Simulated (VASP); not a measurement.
# TlNi₂S₂: crystal structure

TlNi₂S₂ (space group I4/mmm, No. 139), a = 3.703 Å and c = 12.352 Å. The picture shows the structure after relaxing cell and atoms with PBEsol in VASP.

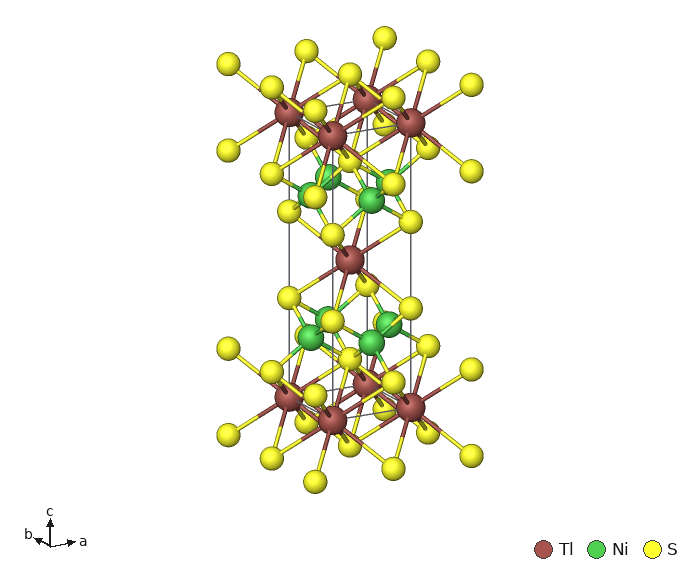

The frame is the conventional cell. Atoms beyond the cell are drawn where they complete the neighbours of those inside.

Each Tl has eight S neighbours, 3.22 Å away, at the corners of a regular cube. Each Ni has four S neighbours, 2.21 Å away, at the corners of a tetrahedron. The TlS₈ cubes share faces and edges with one another. The NiS₄ tetrahedra share edges and corners with one another. Each S is bound to four Ni and four Tl. Taken together, the bonds run through the whole crystal in three dimensions.

With 2 formula units in a cell of 169.3 Å³ the density is 7.57 g/cm³.

Cost of the run (VASP, cell relaxation, PBEsol, spin-polarised, TlNi2S2, 5 atoms, k-mesh 8×8×8, cutoff 270 eV): 55 s of wall time on 8 MPI ranks of Intel Xeon 6975P-C (Granite Rapids), shared host.
